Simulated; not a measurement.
# Y on the Zn site in ZnS: how the atoms around it move

Y on the Zn site in ZnS, a crystal with space group F4̄3m: charge state −1, in a supercell of 54 atoms whose total spin moment was set to 2 μB. The atoms were relaxed with r²SCAN.

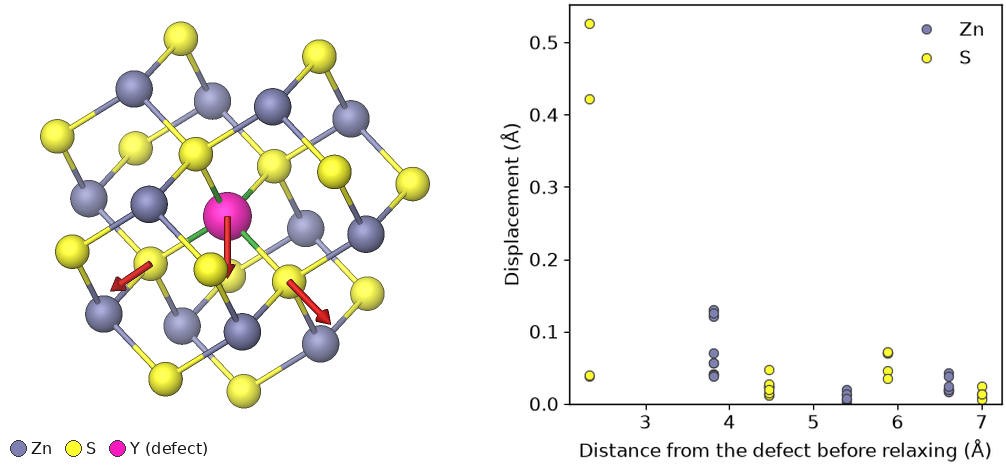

Left: the surroundings of the defect before relaxing, with arrows 3 times as long as the displacements. Right: how far each other atom moves.

The nearest neighbours of the Y atom are four S. Their distance from it grows from 2.33 to 2.61 Å on average. They don't all do so alike: afterwards they lie between 2.54 and 2.66 Å away. Y itself leaves the site's centre by 0.50 Å. The largest displacement of another atom is 0.53 Å; beyond 5.7 Å, half the shortest distance between a defect and its periodic image, no atom moves by more than 0.08 Å.

Measured cost: 13 min on 4 threads of Intel Xeon Platinum 8259CL at 2.50GHz (Skylake/Cascade Lake), shared host (relaxation of atoms, r2SCAN, spin-polarised, YZn26S27, 54 atoms, charge -1, k-mesh 1×1×1, cutoff 500 eV).
